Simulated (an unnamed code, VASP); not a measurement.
**ZrSeBr in two plane-wave programs**

One calculation is typed for both programs; each brings its own data sets and cutoff. How far apart do they land? The cell is invented: other elements were put on sites of a known structure type. It may not be a known or stable phase. The cell comes out of the VASP series on this material, whose earlier steps may have relaxed, scaled or displaced it; both programs get it as it stands.

Program: the unnamed code. Level of theory: plane waves, with VASP 6.6.1 beside it; band structure at BLYP and electric field gradients at BLYP. Results are calculated unless marked as measured.

## (1) The starting structure

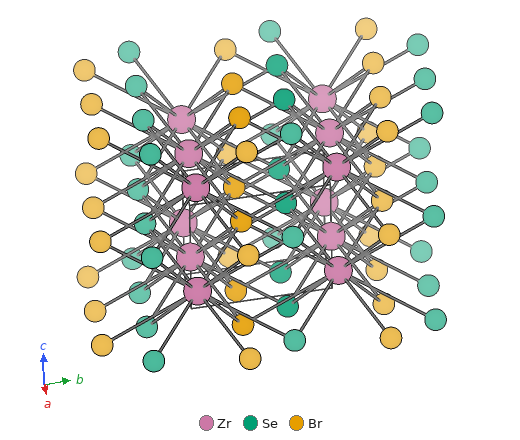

The cell as given, slightly off an axis (zirconium pink, selenium teal, bromine orange). 2×1×2 cells are drawn. Some periodic images of atoms are drawn too.

Coordinates:

```cif
data_structure
_symmetry_space_group_name_H-M 'P-6m2'
_symmetry_Int_Tables_number 187
_cell_length_a 5.0760
_cell_length_b 5.0760
_cell_length_c 3.2121
_cell_angle_alpha 90.000
_cell_angle_beta 90.000
_cell_angle_gamma 120.000
_cell_volume 71.67
loop_
_atom_site_label
_atom_site_type_symbol
_atom_site_symmetry_multiplicity
_atom_site_Wyckoff_symbol
_atom_site_fract_x
_atom_site_fract_y
_atom_site_fract_z
_atom_site_occupancy
Zr1 Zr 1 b 0.00000 0.00000 0.50000 1
Se1 Se 1 c 0.33333 0.66667 0.00000 1
Br1 Br 1 e 0.66667 0.33333 0.00000 1
```

## (2) VASP: band structure, BLYP

The same path points are solved in both programs, so levels can be compared one by one.

Lines of VASP's logs that name or quote its potential files are left out.

The input, INCAR:

```
SYSTEM = ZrSeBr
PREC = Accurate
ENCUT = 400
EDIFF = 1E-06
NELM = 100
ISMEAR = 0
SIGMA = 0.05
LREAL = .FALSE.
ALGO = Normal
GGA = B5
ALDAX = 1
AGGAX = 1
AGGAC = 1
ALDAC = 0
NBANDS = 25
LORBIT = 11
LWAVE = .FALSE.
LCHARG = .FALSE.
```

The input, POSCAR:

```
ZrSeBr
1.0
    5.0760089739      0.0000000000      0.0000000000
   -2.5380044870      4.3959527212      0.0000000000
    0.0000000000      0.0000000000      3.2121108523
Zr Se Br
1 1 1
Direct
    0.0000000000      0.0000000000      0.5000000000
    0.3333333300      0.6666666700      0.0000000000
    0.6666666700      0.3333333300      0.0000000000
```

The input, KPOINTS:

```
Automatic mesh
0
Gamma
5 5 7
0 0 0
```

The input, KPOINTS_OPT:

```
Line mode
16
Line-mode
Reciprocal
  0.00000000   0.00000000   0.00000000 GAMMA
  0.50000000   0.00000000   0.00000000 M

  0.50000000   0.00000000   0.00000000 M
  0.33333333   0.33333333   0.00000000 K

  0.33333333   0.33333333   0.00000000 K
  0.00000000   0.00000000   0.00000000 GAMMA

  0.00000000   0.00000000   0.00000000 GAMMA
  0.00000000   0.00000000   0.50000000 A

  0.00000000   0.00000000   0.50000000 A
  0.50000000   0.00000000   0.50000000 L

  0.50000000   0.00000000   0.50000000 L
  0.33333333   0.33333333   0.50000000 H

  0.33333333   0.33333333   0.50000000 H
  0.00000000   0.00000000   0.50000000 A

  0.50000000   0.00000000   0.50000000 L
  0.50000000   0.00000000   0.00000000 M

  0.33333333   0.33333333   0.00000000 K
  0.33333333   0.33333333   0.50000000 H
```

PAW data sets: Zr_sv, Se and Br (PBE family, release 64).

Command:

```console
$ mpirun -np 1 vasp_std
```

Numbers of over 12 decimals in the logs are rounded to 6 here.

Log:

```text
[banner, memory and clock lines left out]
running    1 mpi-ranks, on    1 nodes
 distrk:  each k-point on    1 cores,    1 groups
 distr:  one band on    1 cores,    1 groups

 POSCAR found type information on POSCAR ZrSeBr
 POSCAR found :  3 types and       3 ions
|                                                                             |
|               ----> ADVICE to this user running VASP <----                  |
|                                                                             |
|     You enforced a specific xc type in the INCAR file but a different       |
|     [... a line on the potential file left out ...]
|     I HOPE YOU KNOW WHAT YOU ARE DOING!                                     |
|                                                                             |

 LDA part: xc-table for (Slater(with rela. corr.)+VWN5), standard interpolation
 POSCAR, INCAR and KPOINTS ok, starting setup
 FFT: planning ... GRIDC
 FFT: planning ... GRID_SOFT
 FFT: planning ... GRID
 WAVECAR not read
 entering main loop
       N       E                     dE             d eps       ncg     rms          rms(c)
DAV:   1     0.145111193818E+03    0.14511E+03   -0.10019E+04  1000   0.727E+02
DAV:   2    -0.332892333171E+01   -0.14844E+03   -0.14153E+03  1243   0.211E+02
DAV:   3    -0.135613221593E+02   -0.10232E+02   -0.10064E+02  1662   0.454E+01
DAV:   4    -0.137869957227E+02   -0.22567E+00   -0.22466E+00  1199   0.591E+00
DAV:   5    -0.137917242081E+02   -0.47285E-02   -0.47275E-02  1452   0.653E-01    0.102E+01
DAV:   6    -0.120937205958E+02    0.16980E+01   -0.11255E+01  1090   0.929E+00    0.613E+00
DAV:   7    -0.117631579147E+02    0.33056E+00   -0.22545E+00  1079   0.472E+00    0.353E+00
DAV:   8    -0.117811624892E+02   -0.18005E-01   -0.90195E-01  1158   0.266E+00    0.183E+00
DAV:   9    -0.117149031573E+02    0.66259E-01   -0.39099E-01  1079   0.181E+00    0.474E-01
DAV:  10    -0.117089680469E+02    0.59351E-02   -0.26519E-02  1203   0.548E-01    0.145E-01
DAV:  11    -0.117096903190E+02   -0.72227E-03   -0.29752E-03  1185   0.179E-01    0.158E-01
DAV:  12    -0.117091839105E+02    0.50641E-03   -0.37278E-03  1126   0.167E-01    0.597E-02
DAV:  13    -0.117091332250E+02    0.50685E-04   -0.15155E-04  1242   0.506E-02    0.175E-02
DAV:  14    -0.117091277934E+02    0.54316E-05   -0.49425E-05  1170   0.242E-02    0.925E-03
DAV:  15    -0.117091273205E+02    0.47297E-06   -0.41477E-06  1170   0.855E-03
   1 F= -.11709127E+02 E0= -.11706870E+02  d E =-.451528E-02
 Start KPOINTS_OPT (optional k-point list driver)
k-point batch [1-20\144]
       N       E                     dE             ncg
DAV:   1    -0.875634792607E+03   -0.61813E+04     1000
DAV:   2    -0.386961677303E+04   -0.29940E+04     1279
DAV:   3    -0.407553753220E+04   -0.20592E+03     1623
DAV:   4    -0.408048115196E+04   -0.49436E+01     1239
DAV:   5    -0.408058291272E+04   -0.10176E+00     1455
DAV:   6    -0.408058553700E+04   -0.26243E-02     1320
DAV:   7    -0.408058561340E+04   -0.76403E-04     1375
DAV:   8    -0.408058561654E+04   -0.31347E-05      984
DAV:   9    -0.408058561666E+04   -0.12412E-06      918
[...]
k-point batch [141-144\144]
       N       E                     dE             ncg
DAV:   1     0.854728595090E+04   -0.34323E+04      200
DAV:   2     0.800832838368E+04   -0.53896E+03      236
DAV:   3     0.796614951531E+04   -0.42179E+02      365
DAV:   4     0.796494722714E+04   -0.12023E+01      244
DAV:   5     0.796493526403E+04   -0.11963E-01      264
DAV:   6     0.796493514312E+04   -0.12091E-03      247
DAV:   7     0.796493514053E+04   -0.25864E-05      264
DAV:   8     0.796493514048E+04   -0.55074E-07      183
```

Hardware: 1 MPI rank of Intel Xeon 6975P-C (Granite Rapids), shared host.

OUTCAR, selected parts (step 2):

```text
ion  position               nearest neighbor table
   1  0.000  0.000  0.500-   2 3.34   3 3.34   2 3.34   3 3.34   2 3.34   2 3.34   3 3.34   3 3.34
                             3 3.34   3 3.34   2 3.34   2 3.34
   2  0.333  0.667  0.000-   1 3.34   1 3.34   1 3.34   1 3.34   1 3.34   1 3.34
   3  0.667  0.333  0.000-   1 3.34   1 3.34   1 3.34   1 3.34   1 3.34   1 3.34

  LATTYP: Found a hexagonal cell.
 ALAT       =     5.0760089739
 C/A-ratio  =     0.6328024377

 Subroutine GETGRP returns: Found 12 space group operations
 (whereof 12 operations were pure point group operations)

The static configuration has the point symmetry D_3h.

 Found     20 irreducible k-points:

   k-points           NKPTS =     20   k-points in BZ     NKDIM =     20   number of bands    NBANDS=     25

   dimension x,y,z NGX =    36 NGY =   36 NGZ =   24
   dimension x,y,z NGXF=    72 NGYF=   72 NGZF=   48

   ENCUT  =  400.0 eV  29.40 Ry    5.42 a.u.   8.28  8.28  5.24*2*pi/ulx,y,z

   NELECT =      25.0000    total number of electrons

 k-points in reciprocal lattice and weights: Automatic mesh
   0.00000000  0.00000000  0.00000000       0.006
   0.20000000  0.00000000  0.00000000       0.034
   0.40000000  0.00000000  0.00000000       0.034
   0.20000000  0.20000000  0.00000000       0.034
   0.40000000  0.20000000  0.00000000       0.034
   0.00000000  0.00000000  0.14285714       0.011
   0.20000000  0.00000000  0.14285714       0.069
   0.40000000  0.00000000  0.14285714       0.069
   0.20000000  0.20000000  0.14285714       0.069
[...]
0.20000000  0.20000000  0.42857143       0.069
   0.40000000  0.20000000  0.42857143       0.069

 average (electrostatic) potential at core
       1 -78.9976       2 -51.9797       3 -59.6355

 E-fermi :   6.9896

 k-point     1 :       0.0000    0.0000    0.0000
  band No.  band energies     occupation
    ...
      8       0.9432      2.00000
      9       4.3643      2.00000
     10       4.3643      2.00000
     11       4.6109      2.00000
     12       4.8259      2.00000
     13       7.7084      0.00000
     14       7.8956      0.00000
     15       8.3779      0.00000
     16       8.3779      0.00000
     17       8.5006      0.00000
    ...

 k-point     2 :       0.2000    0.0000    0.0000
  band No.  band energies     occupation
    ...
      8       1.2599      2.00000
      9       3.5236      2.00000
     10       4.5545      2.00000
     11       4.8323      2.00000
     12       5.2109      2.00000
     13       7.4781      0.00000
     14       8.1022      0.00000
     15       8.4798      0.00000
     16       8.5025      0.00000
     17       8.7561      0.00000
    ...

 k-point     3 :       0.4000    0.0000    0.0000
  band No.  band energies     occupation
    ...
      8       1.1674      2.00000
      9       4.2374      2.00000
     10       4.8566      2.00000
     11       4.8609      2.00000
     12       5.3512      2.00000
     13       7.1207      0.00021
     14       7.3970      0.00000
     15       8.4466      0.00000
     16       8.8331      0.00000
     17       9.2015      0.00000
    ...

  Total        0.0025032      0.0025032     -0.0024778     -0.0000000     -0.0000000     -0.0000000
  in kB        0.0559545      0.0559545     -0.0553863     -0.0000000     -0.0000000     -0.0000000
  external PRESSURE =       0.0188409 kB  Pullay stress =       0.0000000 kB

  energy-cutoff  :      400.00
  volume of cell :       71.67
      direct lattice vectors                 reciprocal lattice vectors
     5.076008974  0.000000000  0.000000000     0.197005168  0.113740987  0.000000000
    -2.538004487  4.395952721  0.000000000     0.000000000  0.227481973  0.000000000
     0.000000000  0.000000000  3.212110852     0.000000000  0.000000000  0.311321759

 POSITION                                       TOTAL-FORCE (eV/Angst)
 -----------------------------------------------------------------------------------
      0.00000      0.00000      1.60606         0.000000     -0.000000      0.000000
     -0.00000      2.93064      0.00000         0.000000     -0.000000      0.000000
      2.53800      1.46532      0.00000        -0.000000      0.000000      0.000000
 -----------------------------------------------------------------------------------
    total drift:                               -0.000007      0.000004     -0.000000

  FREE ENERGIE OF THE ION-ELECTRON SYSTEM (eV)
  ---------------------------------------------------
  free  energy   TOTEN  =       -11.7091273205 eV

  energy  without entropy=      -11.7046120450  energy(sigma->0) =      -11.70686968

 total charge
# of ion       s       p       d       tot
------------------------------------------
    1        2.113   5.908   1.548   9.568
    2        1.517   2.223   0.036   3.776
    3        1.669   3.199   0.043   4.910
--------------------------------------------------
tot          5.299  11.329   1.626  18.254

[... 3 further parts left out ...]
```

The run ends at a pressure of 0.00 GPa.

## (3) the unnamed code: band structure, BLYP

The unnamed code runs on its default PAW (the set named soft_2) files.

The same cell, functional (in two slightly different forms), mesh and smearing now go to the unnamed code, which takes its cutoff from its data sets.

The input, input.yaml:

```yaml
crystal:
  lattice:
    - [5.0760089739, 0.0, 0.0]
    - [-2.538004487, 4.3959527212, 0.0]
    - [0.0, 0.0, 3.2121108523]
  atoms:
    - { symbol: Zr, position: [0.0, 0.0, 0.5] }
    - { symbol: Se, position: [0.33333333, 0.66666667, 0.0] }
    - { symbol: Br, position: [0.66666667, 0.33333333, 0.0] }
hamiltonian:
  xc: blyp
  pseudopotentials: { kind: paw }
kpoints:
  mp_grid: { grid: [5, 5, 7] }
  band_path:
    path:
      - [0.0, 0.0, 0.0]
      - [0.13333, 0.0, 0.0]
      - [0.3, 0.0, 0.0]
      - [0.46667, 0.0, 0.0]
      - [0.46667, 0.06667, 0.0]
      - [0.41111, 0.17778, 0.0]
      - [0.35556, 0.28889, 0.0]
      - [0.28889, 0.28889, 0.0]
      - [0.17778, 0.17778, 0.0]
      - [0.06667, 0.06667, 0.0]
      - [0.0, 0.0, 0.03333]
      - [0.0, 0.0, 0.2]
      - [0.0, 0.0, 0.36667]
      - [0.0, 0.0, 0.5]
      - [0.16667, 0.0, 0.5]
      - [0.3, 0.0, 0.5]
      - [0.46667, 0.0, 0.5]
      - [0.46667, 0.06667, 0.5]
      - [0.41111, 0.17778, 0.5]
      - [0.35556, 0.28889, 0.5]
      - [0.28889, 0.28889, 0.5]
      - [0.17778, 0.17778, 0.5]
      - [0.06667, 0.06667, 0.5]
      - [0.5, 0.0, 0.46667]
      - [0.5, 0.0, 0.3]
      - [0.5, 0.0, 0.13333]
      - [0.33333, 0.33333, 0.0]
      - [0.33333, 0.33333, 0.16667]
      - [0.33333, 0.33333, 0.33333]
      - [0.33333, 0.33333, 0.5]
    npoints: 1
scf:
  occupations: { method: gaussian, width: 0.05 }
  n_extra_bands: 7
output:
  forces: true
  stress: true
  eigenvalues: true
```

Command:

```console
$ dft run input.yaml --threads 2 --pin off --max-ram 4608MiB --backend cpu --events-out ev --progress --plain --runs-dir out
```

Log:

```text
scf.n_extra_bands = 7 over 18 filled bands (N_el = 35.0): the run solves 25 bands
Engine: dft, x86_64-unknown-linux-gnu
Pseudopotentials: kind: paw
Pseudopotential: Zr, paw, valence charge 12, recommended cutoff 420 eV (normal), Zr.paw
Pseudopotential: Se, paw, valence charge 16, recommended cutoff 420 eV (normal), Se.paw
Pseudopotential: Br, paw, valence charge 7, recommended cutoff 420 eV (normal), Br.paw
Functional definition: BLYP
  parameter beta = 0.0042
  parameter a = 0.04918
  parameter b = 0.132
  parameter c = 0.2533
  parameter d = 0.349
  exchange = b88_x(beta = beta)
  correlation = lyp_c(a = a, b = b, c = c, d = d)
Crystal: 3 atoms, lattice volume = 71.675 Å³
Basis set: ecut = 420 eV, 1433 PW (Γ), exchange–correlation on 72×72×48 points (8 copies of the dense FFT grid, shifted against one another)
Bands: 25, of which v1, the nominal top of the filled ones, is band 18 counted from 1 (17 counted from 0)
Symmetry: 12 space group operations
Space group: P-6m2 (ITA 187), of the structure as read, at distance tolerance 4.2e-5 Å
k-points: 20 of 175 (time reversal used)
Non-local potential: Zr, projectors of the file, l = 0: 3, l = 1: 2, l = 2: 2, l = 3: 2
Non-local potential: Se, projectors of the file, l = 0: 2, l = 1: 2, l = 2: 3, l = 3: 1
Non-local potential: Br, projectors of the file, l = 0: 2, l = 1: 2, l = 2: 2
PAW form: soft (Blöchl's): semilocal exchange-correlation on the pseudo side does not see the compensation charge
PAW frozen core: Zr, regenerated for the run's functional, and the local potential with it (the file was generated under x = pbe(κ = 0.804, μ = 0.219515), c = pbe(β = 0.066725))
PAW frozen core: Se, regenerated for the run's functional, and the local potential with it (the file was generated under x = pbe(κ = 0.804, μ = 0.219515), c = pbe(β = 0.066725))
PAW frozen core: Br, regenerated for the run's functional, and the local potential with it (the file was generated under x = pbe(κ = 0.804, μ = 0.219515), c = pbe(β = 0.066725))
PAW one-centre angular grid: Zr, 590 points (default); XC on 64 Gauss nodes
PAW one-centre angular grid: Se, 590 points (default); XC on 64 Gauss nodes
PAW one-centre angular grid: Br, 110 points (default); XC on 64 Gauss nodes
Initial density: superposition of atomic densities (neutral atoms: chi_scale 0, normalization atom), corrected by the library's trained network
Initial wavefunctions: pseudopotential atomic-orbital guess
Functional: x = b88, c = lyp
SCF iter   1: F=—  HF=-12471.445852 eV  |F-HF|=—  |Δ(HF+E_count)|=         —  Δρ=1.02e-2  dr2=1.13e-1  ethr=1.77e-3  ⟨swp⟩=6.3  Hψ=2372  notcnv=0
preconditioner: auto → none  [insulator: Δε(μ)=0.111 eV  Ē_g=8.739 eV  σ=0.050 eV  W_gap=0.83  n_scr=8 (ndim 8)  ℏωp=18.1 eV  f_vac=0.000  D(μ)=2.21/eV (n_scr^D=8)  ε∞_Penn≈5.3]
SCF iter   2: F=—  HF=-12471.420676 eV  |F-HF|=—  |Δ(HF+E_count)|=   2.52e-2  Δρ=3.54e-3  dr2=1.28e-2  ethr=3.22e-4  ⟨swp⟩=2.6  Hψ=919  notcnv=0  defer=44
SCF iter   3: F=—  HF=-12471.419615 eV  |F-HF|=—  |Δ(HF+E_count)|=   1.06e-3  Δρ=8.05e-4  dr2=4.80e-4  ethr=3.66e-5  ⟨swp⟩=2.5  Hψ=614  notcnv=0  defer=44
SCF iter   4: F=—  HF=-12471.419709 eV  |F-HF|=—  |Δ(HF+E_count)|=   9.41e-5  Δρ=1.86e-4  dr2=1.34e-5  ethr=1.37e-6  ⟨swp⟩=2.4  Hψ=697  notcnv=0  defer=44
SCF iter   5: F=—  HF=-12471.419780 eV  |F-HF|=—  |Δ(HF+E_count)|=   7.06e-5  Δρ=4.65e-5  dr2=9.94e-7  ethr=3.83e-8  ⟨swp⟩=2.0  Hψ=798  notcnv=0  defer=44
SCF iter   6: F=—  HF=-12471.419781 eV  |F-HF|=—  |Δ(HF+E_count)|=   1.54e-6  Δρ=1.20e-5  dr2=1.34e-7  ethr=2.86e-10  ⟨swp⟩=9.9  Hψ=2562  notcnv=0
SCF iter   7: F=-12471.419781 eV  HF=-12471.419781 eV  |F-HF|=2.90e-9  |Δ(HF+E_count)|=   5.64e-8  Δρ=2.44e-6  dr2=6.69e-9  ethr=2.86e-10  ⟨swp⟩=4.0  Hψ=1423  notcnv=0
SCF 1 converged in 7 iterations: F = -12471.419781 eV  dr2 = 6.69e-9
  greatest PAW one-centre occupation: 1.000 electrons in one spin orbital (limit 2), on the Se atom at site 1 (counted from 0), in its partial waves of l = 2
NSCF: frozen V_eff on 30 k-points
SCF converged after 7 iterations
Free energy (F): -12471.419781 eV
Harris-Foulkes:  -12471.419781 eV  (|F-HF|=2.90e-9)
Internal energy: -12471.415105 eV  (E = F + TS)
E sigma→0 (E₀):  -12471.417443 eV
Entropy (-TS):   -0.004676 eV (-1.559 meV/atom)
Fermi energy:    11.084355 eV
--- Per-component energies (eV) ---
  E_band       = -470.937524
  E_kinetic    = 582.581051
  E_local      = -3340.543756  (includes V_loc(G=0)·N_el)
  E_nonlocal   = -444.943702
  E_hartree    = 1494.056408
  E_xc         = -523.741717
  E_vxc        = -382.351269  (∫ρ·V_xc dr)
  E_paw        = -7153.405105  (= ΣΔE_a)
  E_vpaw       = 126.206962  (= ΣTr[D̂ρ^β])
  E_aug_tail   = -0.000598  (compensation charges beyond the density's cutoff)
  E_ewald      = -3085.835778
  E_core_change = 0.418091  (= ΣΔE_core)
  E_smearing   = -0.004676  (= −TS)
  E_closure    = -0.000000  (closes the sum)
  Σ components = -12471.419781   (vs F -12471.419781, Δ=0.00e0)
--- Forces (eV/Å), atoms counted from 1 ---
  atom   1  Zr     0.00000000    -0.00000000     0.00000000
  atom   2  Se     0.00000000    -0.00000000     0.00000000
  atom   3  Br     0.00000000     0.00000000     0.00000000
  max |Σ_I F_I| component: 1.20e-16 eV/Å
--- Stress (GPa, compression-positive) ---
        0.035646      -0.000000       0.000000
       -0.000000       0.035646       0.000000
        0.000000       0.000000      -0.063966
  P = ⅓ Tr σ = 0.0024 GPa (0.024 kbar)
--- Band table (eV; the first three rows and the last of 20) ---
  k-point 0: bands = [... 14 lower, 8.4592, 8.6987, 8.9219, 11.7957, 11.9550, 12.4726, 12.4726, 12.5853, ... 3 higher]
  k-point 1: bands = [... 14 lower, 8.3890, 8.3890, 9.3532, 10.5559, 12.1847, 12.1847, 12.5829, 12.5829, ... 3 higher]
  k-point 2: bands = [... 14 lower, 8.1982, 8.1982, 8.7323, 11.1342, 11.5331, 11.5331, 12.6649, 12.6649, ... 3 higher]
  k-point 19: bands = [... 14 lower, 6.8290, 8.4493, 11.0476, 11.2643, 11.4801, 11.6133, 12.0558, 12.2291, ... 3 higher]
```

Run time: 1.8 s. Hardware: 2 threads of Intel Xeon 6975P-C (Granite Rapids), shared host; peak memory 0.44 GiB.

## (4) Differences

Known differences besides the PAW data sets themselves: the data sets hold 35 valence electrons in the unnamed code (default PAW (the set named soft_2) files) and 25 in VASP; the cutoff is 420 eV in the unnamed code and 400 eV in VASP; the unnamed code makes its cores anew for this functional, VASP keeps those of its PBE data sets; VASP leaves aspherical gradient terms in its spheres out (LASPH is not set), the unnamed code keeps them; VASP's log shows a relativistic correction to its local exchange, the unnamed code's none. Total energies have different zeros and are not compared.

Compared:

| quantity | unnamed code | VASP | difference |
| --- | --- | --- | --- |
| pressure (GPa) | 0.00 | 0.00 | 0.00 |

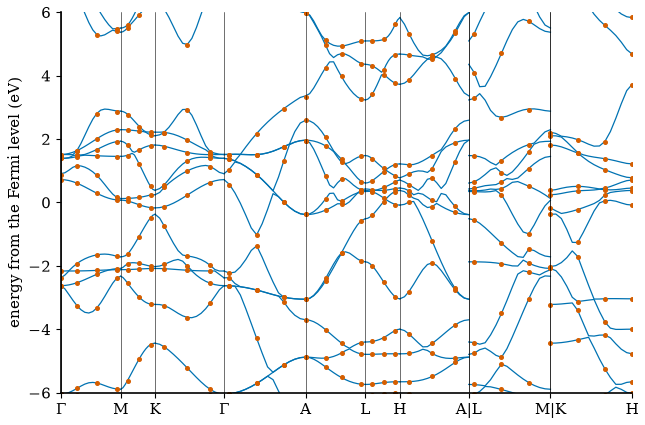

Bands from VASP (lines) and levels from the unnamed code (dots). Dots without a line are higher empty bands that the VASP plot leaves out.

Levels from 3 eV below to 2 eV above the Fermi level differ by 7 meV r.m.s. and 35 meV at most; each VASP level is matched to the nearest of the unnamed code, which flatters the figure a little. The unnamed code's pressure holds a Pulay correction of 0.02 GPa; VASP's holds none.

(Part 1 of 2 ends here.)

[Lines on the potential files, build, host, timing and source positions are cut from VASP's logs without a mark.]

[Logs are printed without paths, hosts, clocks, repeated set-up lines and the standing remarks that a program may print on its own settings, such as how far it seeks lower states.]

[Hosts, paths, dates, database ids (printed as entryN), source tags and the programs' standing remarks are cut or masked in the printed files.]
